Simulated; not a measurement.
## GaN (F-43m):V_N-Be_Ga, thermodynamic levels from a 54-atom cell

Wanted: the transition levels of a complex in GaN (F-43m), from a cell of 54 host atoms with 1 site emptied and Be put on another atom's site.

Main program and level: unnamed code; place-levels on r2SCAN runs: charge-transition levels and formation energies with image-charge correction and potential alignment at the atomic sites; PAW set soft_1.

**1. The starting structure**

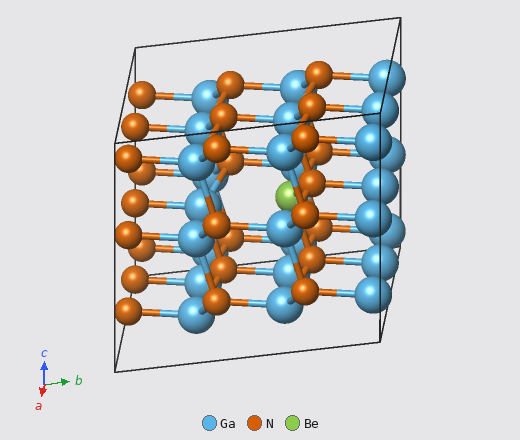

Start, viewed slightly off an axis; gallium blue, nitrogen orange, beryllium green.

The cell holds 53 atoms: 26 Ga, 26 N and 1 Be. Cell: a = 9.542 Å, b = 9.542 Å, c = 9.542 Å, α = 60.0°, β = 60.0°, γ = 60.0°. It derives from GaN (space group F-43m). Nearest the centre at fractional (0.375, 0.542, 0.375): Be32 at 0.97 Å, N16 at 2.45 Å, N31 at 2.45 Å, Ga44 at 2.45 Å, N33 at 2.45 Å, Ga28 at 2.45 Å, Ga27 at 2.45 Å, N26 at 3.33 Å.

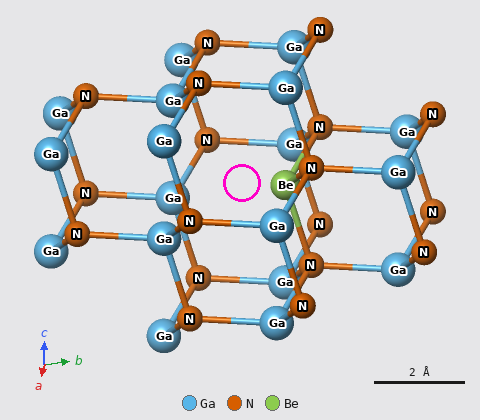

The atoms within 5 Å of the centre. A ring marks the centre wherever it is empty.

As a file:

```xyz
53
Lattice="0.0000 6.7473 6.7473 6.7473 0.0000 6.7473 6.7473 6.7473 0.0000" Properties=species:S:1:pos:R:3 pbc="T T T"
Ga    0.0000    0.0000    0.0000
N     1.1245    1.1245    1.1245
Ga    2.2491    2.2491    0.0000
N     3.3736    3.3736    1.1245
Ga    4.4982    4.4982    0.0000
N     5.6227    5.6227    1.1245
Ga    2.2491    0.0000    2.2491
N     3.3736    1.1245    3.3736
Ga    4.4982    2.2491    2.2491
N     5.6227    3.3736    3.3736
Ga    6.7473    4.4982    2.2491
N     7.8718    5.6227    3.3736
Ga    4.4982    0.0000    4.4982
N     5.6227    1.1245    5.6227
Ga    6.7473    2.2491    4.4982
N     7.8718    3.3736    5.6227
Ga    8.9964    4.4982    4.4982
N    10.1209    5.6227    5.6227
Ga    0.0000    2.2491    2.2491
N     1.1245    3.3736    3.3736
Ga    2.2491    4.4982    2.2491
N     3.3736    5.6227    3.3736
Ga    4.4982    6.7473    2.2491
N     5.6227    7.8718    3.3736
Ga    2.2491    2.2491    4.4982
N     3.3736    3.3736    5.6227
Ga    4.4982    4.4982    4.4982
Ga    6.7473    6.7473    4.4982
N     7.8718    7.8718    5.6227
Ga    4.4982    2.2491    6.7473
N     5.6227    3.3736    7.8718
Be    6.7473    4.4982    6.7473
N     7.8718    5.6227    7.8718
Ga    8.9964    6.7473    6.7473
N    10.1209    7.8718    7.8718
Ga    0.0000    4.4982    4.4982
N     1.1245    5.6227    5.6227
Ga    2.2491    6.7473    4.4982
N     3.3736    7.8718    5.6227
Ga    4.4982    8.9964    4.4982
N     5.6227   10.1209    5.6227
Ga    2.2491    4.4982    6.7473
N     3.3736    5.6227    7.8718
Ga    4.4982    6.7473    6.7473
N     5.6227    7.8718    7.8718
Ga    6.7473    8.9964    6.7473
N     7.8718   10.1209    7.8718
Ga    4.4982    4.4982    8.9964
N     5.6227    5.6227   10.1209
Ga    6.7473    6.7473    8.9964
N     7.8718    7.8718   10.1209
Ga    8.9964    8.9964    8.9964
N    10.1209   10.1209   10.1209
```

Known beforehand: the electronic dielectric constant, 6.00, and the static one, 10.56, computed on the host (DFPT, PBEsol, on the r2SCAN cell), and a cell off the functional's own equilibrium shifts the ionic part.

The cell's shortest repeat is 9.5 Å.

**2. What was run first**

Levels follow from differences of total energies between charge states, each relaxed by itself.

Random displacements of about 0.05 Å break the site symmetry at the start, so that the relaxation can reach a distorted minimum if there is one. Forces are taken on a 2×2×2 shifted mesh. The cell holds 1 electron more than the neutral one, with a uniform background that keeps it neutral on the whole. The electron count is odd, so at least one spin is unpaired; this run locks the moment at 1 μB.

The sampling was tested on the host first: at the k-points planned (1x1x1 shifted 0.25 0.25 0.25) its energy lies 0.067 eV an atom from the dense-mesh value, so the final energies take a denser sampling.

One state's input; the others differ in charge, spin, start and seed, and in occupations where the table says so.

The input, qm1_M1.relax/input.yaml:

```yaml
crystal:
  lattice:
    - [0.0, 2.24909694, 2.24909694]
    - [2.24909694, 0.0, 2.24909694]
    - [2.24909694, 2.24909694, 0.0]
  atoms:
    - { symbol: Ga, position: [0.0, 0.0, 0.0] }
    - { symbol: "N", position: [0.25, 0.25, 0.25] }
  supercell: [3, 3, 3]
  defects: [{ vacancy: 27 }, { substitution: { at: 32, symbol: Be } }]
total_charge: -1
basis:
  ecutwfc: 500
  xc_grid: 2
hamiltonian:
  xc: r2scan
  pseudopotentials: { kind: paw, paw: { folder: soft_1 } }
kpoints:
  mp_grid: { grid: [2, 2, 2], shift: [0.5, 0.5, 0.5] }
magnetization:
  spin_polarized: true
  initial_magnetization: 1
  spin_locking: { lock_magnetization: hard }
scf:
  occupations: { method: fixed }
  max_iter: 80
output:
  forces: true
  charged_corrections:
    epsilon: 6.0
    static_epsilon: 10.56
    defect_position: [0.375, 0.541667, 0.375]
relax:
  f_tol: 0.02
  max_steps: 80
  random_displacement: { amplitude: 0.05, seed: 8907 }
checkpoint:
  write: "../qm1_M1.relax.run"
  compress: false
  write_wavefunctions: true
  write_every: 100000
```

The run is started by

```bash
$ dft run input.yaml --threads 8 --pin off --max-ram 15073MiB --backend cpu --events-out ev --progress --plain --runs-dir out
```

The run of this state that the levels use, under r2SCAN:

The input, qm1_M1.point/input.yaml:

```yaml
crystal:
  checkpoint: "../qm1_M1.relax.run"
  host: checkpoint
total_charge: -1
basis:
  ecutwfc: 500
  xc_grid: 2
hamiltonian:
  xc: r2scan
  pseudopotentials: { kind: paw, paw: { folder: soft_1 } }
kpoints:
  mp_grid: { grid: [2, 2, 2], shift: [0.5, 0.5, 0.5] }
magnetization:
  spin_polarized: true
  initial_magnetization: 1
  spin_locking: { lock_magnetization: hard }
scf:
  occupations: { method: fixed }
  max_iter: 80
output:
  forces: true
  eigenvalues: true
  charged_corrections:
    epsilon: 6.0
    static_epsilon: 10.56
    defect_position: [0.375, 0.541667, 0.375]
  eigenstates: { localisation: true }
  populations: true
  efg: {}
checkpoint:
  read: "../qm1_M1.relax.run"
  write: "../qm1_M1.point.run"
  compress: false
  write_wavefunctions: false
  write_every: 100000
```

Relaxations under r2SCAN at a 2×2×2 shifted mesh; times on 8 threads of Arm Neoverse V2, shared host:

```
charge  moment (μB)  occupations    outcome  steps  largest displacement against the far atoms (Å)     time
    −1            1        fixed  converged     13                                            0.42   13 min
     0            0        fixed  converged      8                                            0.43  3.1 min
     0            2        fixed  converged      8                                            0.42    9 min
    +1            1        fixed  converged      6                                            0.43  6.8 min
    +2            0        fixed  converged      7                                            0.45  3.2 min
    +2            2        fixed  converged      7                                            0.43  7.7 min
    +3            1        fixed  converged      8                                            0.45  8.3 min
```

Single points under r2SCAN at a 2×2×2 shifted mesh; times on 8 threads of Arm Neoverse V2, shared host:

```
charge  moment (μB)  occupations    outcome  time
    −1            1        fixed  converged  63 s
     0            0        fixed  converged  28 s
     0            2        fixed  converged  70 s
    +1            1        fixed  converged  64 s
    +2            0        fixed  converged  26 s
    +2            2        fixed  converged  77 s
    +3            1        fixed  converged  56 s
```

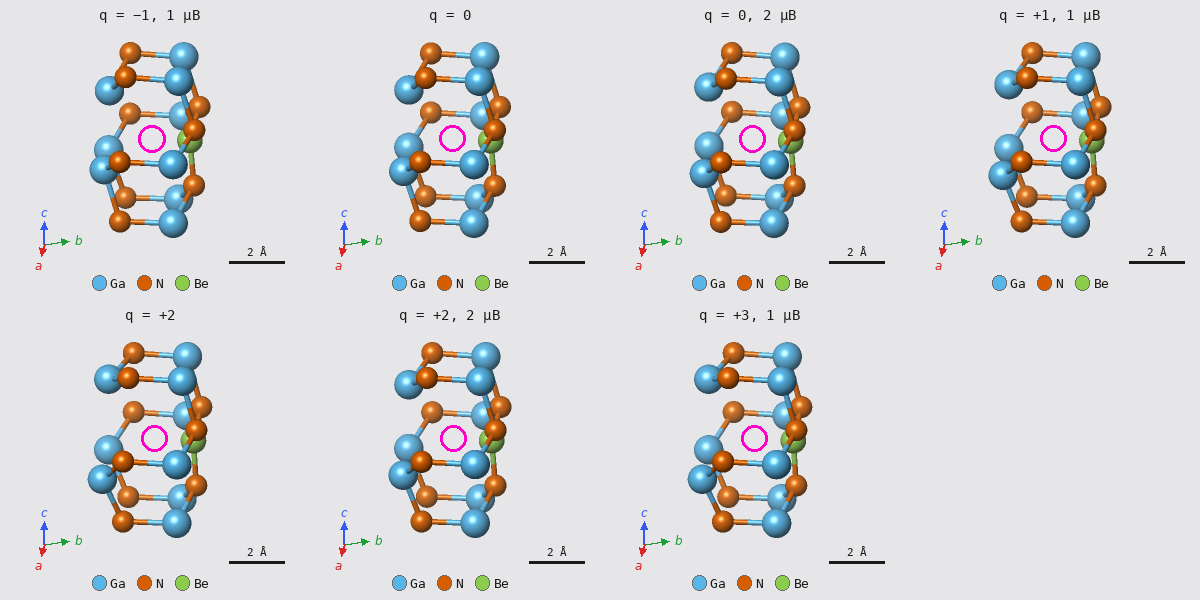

The structures near the centre after relaxation with r2SCAN, by charge. A ring marks the centre wherever it is empty.

Distances (Å) from the ideal centre to the nearest atoms after relaxation with r2SCAN:

```
charge  moment (μB)       1.       2.      3.      4.       5.       6.
    −1            1  Be 1.38  Ga 2.30  N 2.32  N 2.34   N 2.35  Ga 2.36
     0            0  Be 1.41   N 2.34  N 2.35  N 2.36  Ga 2.41  Ga 2.41
     0            2  Be 1.40   N 2.34  N 2.34  N 2.35  Ga 2.50  Ga 2.52
    +1            1  Be 1.40   N 2.33  N 2.34  N 2.34  Ga 2.60  Ga 2.60
    +2            0  Be 1.43   N 2.33  N 2.33  N 2.33  Ga 2.79  Ga 2.80
    +2            2  Be 1.39   N 2.33  N 2.33  N 2.34  Ga 2.60  Ga 2.60
    +3            1  Be 1.42   N 2.32  N 2.33  N 2.33  Ga 2.79  Ga 2.79
```

[end of part 1 of 2]

[Logs are printed without paths, hosts, clocks, repeated set-up lines and the standing remarks that a program may print on its own settings, such as how far it seeks lower states.]

[Hosts, paths, dates, database ids (printed as entryN), source tags and the programs' standing remarks are cut or masked in the printed files.]

[Where a table of states has a column of steps, it counts the stored structures, which are thinned; the runs took as many ionic steps or more.]

[A defect's name tells the site on which it was built; relaxed atoms can leave that site.]

[For some hosts the program warned that the k-mesh of the response run may be too coarse for force constants and the static dielectric constant; such warnings are not shown here.]
